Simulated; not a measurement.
# Run report: ZnSe, single-point calculation

ZnSe (2 atoms in the cell), computed with DFT, PBE, plane waves, PAW, no spin polarisation.

The structure derives from a Materials Project entry.

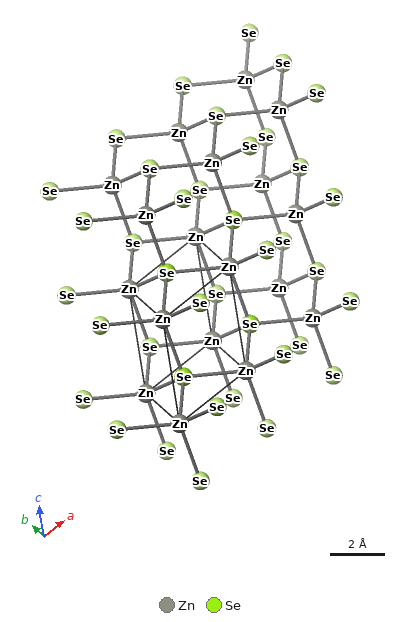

The structure as given in the input (ball-and-stick view of the reduced cell, repeated 2 × 1 × 2, seen slightly off an axis; neighbours outside the cell are drawn fainter). Near neighbours in the crystal (not all of them lie inside the picture): Zn has 4 Se at 2.48 Å; Se has 4 Zn at 2.48 Å.

Key numbers:

- outcome: converged
- space group (tolerance 0.01 Å): F-43m (216)
- electrons treated: 28
- free energy: −8789.5367 eV
- Fermi energy: 6.332 eV
- gap on the k-point mesh: 1.16 eV
- pressure: 0.06 GPa
- largest force (length of the vector): 0.008 eV/Å
- hardware: 4 threads of Arm Neoverse V2, 24 GiB of memory available, shared host
- wall time: 3.2 s (CPU time 12 s)
- peak memory: 0.47 GiB

Notes:

Settings chosen away from the usual ones: scf.occupations.width removed; scf.occupations.method set to tetrahedron (from gaussian). Warnings of the run: the k-point mesh lowers the symmetry that the run can use.

The input:
```yaml
crystal:
  lattice:
    - [4.0502457815, 0.0, 0.0]
    - [-2.0251228907, 3.5076157383, 0.0]
    - [0.0, 2.3384104922, 3.3119021249]
  atoms:
    - { symbol: Zn, position: [0.0, 0.0, 0.0] }
    - { symbol: Se, position: [0.25, 0.5, 0.25] }
basis:
  ecutwfc: 420
kpoints:
  mp_grid: { grid: [9, 9, 8] }
hamiltonian:
  xc: pbe
scf:
  occupations: { method: tetrahedron }
output:
  forces: true
  eigenvalues: true
  stress: true
```

Command:
```bash
dft run input.yaml --threads 4 --pin off --max-ram 8192MiB --backend cpu --events-out ev --progress --plain --runs-dir out
```

The program's output:
```
Warning: output.forces, output.stress, relax.cell or npt_langevin: where a Kohn–Sham band that disperses or a degenerate level is filled in part under the method tetrahedron, the forces or the stress that this run publishes need not agree with its energy (scf.occupations.method in the input reference, under Limitations); prefer a smearing scheme for the forces or the stress
Warning: crystal.symmetry: narrowed to the stabiliser of the k-point mesh — unitary ops 6 → 2; excluded 4 operations that carry a point of the 9×9×8 mesh (shift [0, 0, 0]) off the mesh (the run samples exactly the mesh kpoints.mp_grid names, as under crystal.symmetry.detect: false, and its converged state has the mesh's symmetry, not the crystal's; ε∞, the Born charges and the force constants of a linear response (`dielectric:` by the response, `phonons.method: dfpt`) are averaged over those of the crystal's operations that the state keeps within a tolerance, where `mesh_tensors`, `unaveraged_element` or `gamma_mean_max_change_ev_ang2` stands beside them; a row that `dielectric.field_direction` solves alone is averaged likewise, with nothing beside; a Γ-centred mesh of equal divisions is mapped onto itself by every operation and keeps the whole group, as does a half-shifted one under kpoints.further_shifts: images)
Engine: dft, aarch64-unknown-linux-gnu
Pseudopotentials: kind: paw
Pseudopotential: Zn, paw, valence charge 12, recommended cutoff 420 eV (normal), Zn.paw
Pseudopotential: Se, paw, valence charge 16, recommended cutoff 420 eV (normal), Se.paw
Functional definition: PBE
  parameter kappa = 0.804
  parameter beta = 0.06672455060314922
  exchange = pbe_x(kappa = kappa, mu = beta*pi^2/3)
  correlation = pbe_c(beta = beta)
Crystal: 2 atoms, lattice volume = 47.051 Å³
Basis set: ecut = 420 eV, 941 PW (Γ), exchange–correlation on 60×60×60 points (8 copies of the dense FFT grid, shifted against one another)
Bands: 18, of which v1, the nominal top of the filled ones, is band 14 counted from 1 (13 counted from 0)
Symmetry: 2 space group operations
k-points: 185 of 648 (time reversal used)
Non-local potential: Zn, projectors of the file, l = 0: 2, l = 1: 2, l = 2: 3, l = 3: 1
Non-local potential: Se, projectors of the file, l = 0: 2, l = 1: 2, l = 2: 3, l = 3: 1
PAW form: soft (Blöchl's): semilocal exchange-correlation on the pseudo side does not see the compensation charge
PAW one-centre angular grid: Zn, 590 points (default); XC on 64 Gauss nodes
PAW one-centre angular grid: Se, 590 points (default); XC on 64 Gauss nodes
Initial density: superposition of atomic densities (neutral atoms: chi_scale 0, normalization atom), corrected by the library's trained network
Initial wavefunctions: pseudopotential atomic-orbital guess
Functional: x = pbe(κ = 0.804, μ = 0.2195149727645171), c = pbe(β = 0.06672455060314922)
SCF iter   1: F=—  HF=-8789.536888 eV  |F-HF|=—  |Δ(HF+E_count)|=         —  Δρ=8.08e-4  dr2=5.15e-4  ethr=1.77e-3  ⟨swp⟩=6.0  Hψ=17131  notcnv=0
preconditioner: auto → none  [insulator: Δε(μ)=1.147 eV  Ē_g=11.756 eV  n_scr=14 (ndim 8)  ℏωp=23.0 eV  f_vac=0.131  ε∞_Penn≈4.8]
SCF iter   2: F=—  HF=-8789.536689 eV  |F-HF|=—  |Δ(HF+E_count)|=   1.98e-4  Δρ=4.15e-4  dr2=4.26e-5  ethr=1.84e-6  ⟨swp⟩=2.3  Hψ=6613  notcnv=0
SCF iter   3: F=—  HF=-8789.536710 eV  |F-HF|=—  |Δ(HF+E_count)|=   2.05e-5  Δρ=1.85e-4  dr2=1.11e-5  ethr=1.52e-7  ⟨swp⟩=2.0  Hψ=5551  notcnv=0
SCF iter   4: F=—  HF=-8789.536713 eV  |F-HF|=—  |Δ(HF+E_count)|=   2.80e-6  Δρ=7.84e-5  dr2=1.33e-6  ethr=3.96e-8  ⟨swp⟩=2.1  Hψ=5562  notcnv=0
SCF iter   5: F=-8789.536718 eV  HF=-8789.536718 eV  |F-HF|=1.09e-7  |Δ(HF+E_count)|=   5.02e-6  Δρ=9.36e-6  dr2=2.83e-8  ethr=3.57e-10  ⟨swp⟩=3.4  Hψ=15632  notcnv=0
SCF 1 converged in 5 iterations: F = -8789.536718 eV  dr2 = 2.83e-8
  greatest PAW one-centre occupation: 1.000 electrons in one spin orbital (limit 2), on the Se atom at site 1 (counted from 0), in its partial waves of l = 2
SCF converged after 5 iterations
Stability not checked: this state was not tested for a lower state beside it, because cold or Methfessel-Paxton smearing, or corrected tetrahedra, fill the levels in a way that the test cannot read (fill_not_monotonic; see scf.lower_state_search)
Free energy (F): -8789.536718 eV
Harris-Foulkes:  -8789.536718 eV  (|F-HF|=1.09e-7)
Internal energy: -8789.536718 eV  (E = F + TS)
E sigma→0 (E₀):  -8789.536718 eV
Fermi energy:    6.332381 eV
--- Per-component energies (eV) ---
  E_band       = -391.439058
  E_kinetic    = 249.357447
  E_local      = -4440.680844  (includes V_loc(G=0)·N_el)
  E_nonlocal   = 18.681308
  E_hartree    = 2054.870860
  E_xc         = -241.043023
  E_vxc        = -149.673549  (∫ρ·V_xc dr)
  E_paw        = -3739.756300  (= ΣΔE_a)
  E_vpaw       = -178.865918  (= ΣTr[D̂ρ^β])
  E_aug_tail   = -0.000936  (compensation charges beyond the density's cutoff)
  E_ewald      = -2690.965230
  E_smearing   = -0.000000  (= −TS)
  E_closure    = -0.000000  (closes the sum)
  Σ components = -8789.536718   (vs F -8789.536718, Δ=0.00e0)
--- Forces (eV/Å), atoms counted from 1 ---
  atom   1  Zn     0.00000000    -0.00017217    -0.00774159
  atom   2  Se    -0.00000000     0.00017759     0.00774332
  max |Σ_I F_I| component: 5.43e-6 eV/Å
--- Stress (GPa, compression-positive) ---
        0.111183       0.000000       0.000000
        0.000000       0.112429       0.002145
        0.000000       0.002145      -0.038007
  P = ⅓ Tr σ = 0.0619 GPa (0.619 kbar)
--- Band table (eV; the first three rows and the last of 185) ---
  k-point 0: bands = ["-40.4534", "-40.4534", "-40.4534", "-40.4495", "-40.4495", "-6.7236", "-0.0944", "-0.0944", "-0.0935", "0.2474", "0.2474", "6.3275", "6.3324", "6.3324", "7.4877", "12.1372", "12.1564", "12.1564"]
  k-point 1: bands = ["-40.4534", "-40.4534", "-40.4533", "-40.4495", "-40.4495", "-6.6296", "-0.0846", "-0.0798", "-0.0798", "0.2463", "0.2463", "5.0316", "6.1905", "6.1905", "8.4837", "12.0581", "12.3976", "12.3976"]
  k-point 2: bands = ["-40.4534", "-40.4533", "-40.4533", "-40.4495", "-40.4495", "-6.3866", "-0.0477", "-0.0477", "-0.0263", "0.2477", "0.2477", "3.3676", "5.8855", "5.8855", "8.9962", "12.7641", "12.7642", "12.7968"]
  k-point 184: bands = ["-40.4533", "-40.4533", "-40.4531", "-40.4495", "-40.4494", "-5.7460", "0.0205", "0.0906", "0.2188", "0.2250", "0.5138", "1.8115", "3.5882", "4.0098", "11.5529", "11.9341", "13.1598", "14.2613"]
```

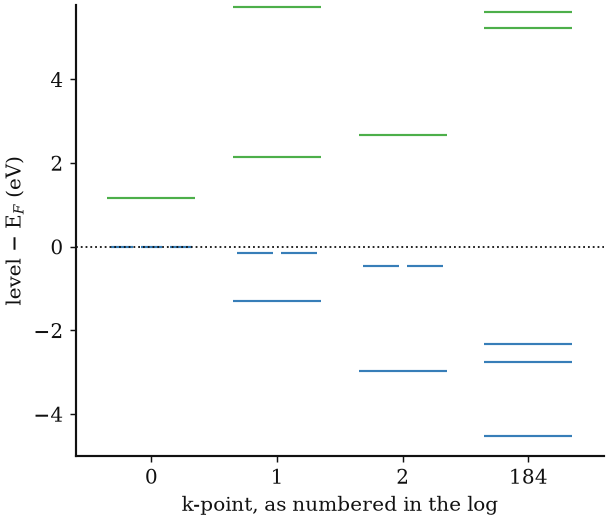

Kohn–Sham levels near the Fermi level (dotted) at the few k-points that the log prints; levels within 0.02 eV of each other stand side by side. Among these points the highest filled and lowest empty levels are 1.16 eV apart, which is the gap on the mesh.
